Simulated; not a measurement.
# Relaxation around As on the Al site in Al₂O₃

As on the Al site in Al₂O₃, a crystal with space group R3̄c: charge state +1, in a supercell of 80 atoms whose total spin moment was set to 1 μB. The atoms were relaxed with PBEsol.

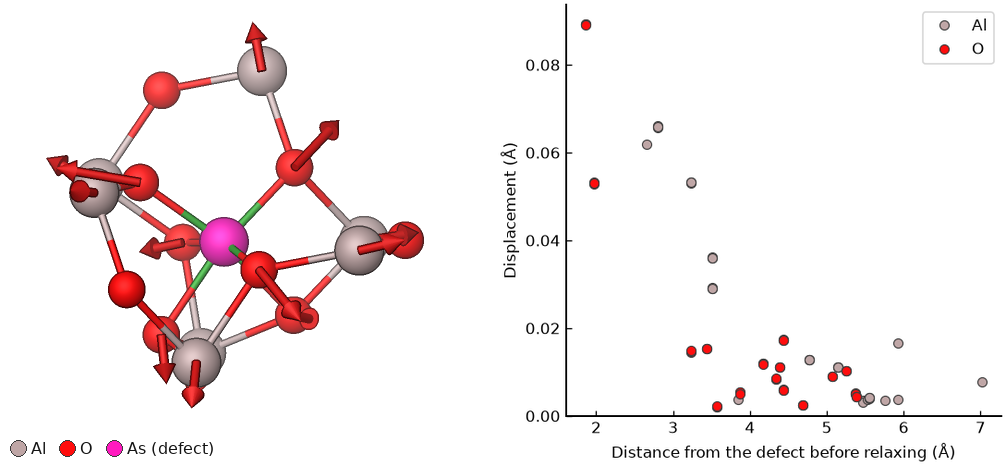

Left: the surroundings of the defect before relaxing, with arrows 17 times as long as the displacements. Right: how far each other atom moves.

The nearest neighbours of the As atom are six O. Their distance from it grows from 1.92 to 1.98 Å on average. The largest displacement of another atom is 0.09 Å; beyond 4.8 Å, half the shortest distance between a defect and its periodic image, no atom moves by more than 0.02 Å.

Cost of the run (relaxation of atoms, PBEsol, spin-polarised, Al31AsO48, 80 atoms, charge +1, k-mesh 1×1×1, cutoff 420 eV): 94 s of wall time on 4 threads of Arm Neoverse V1, shared host.
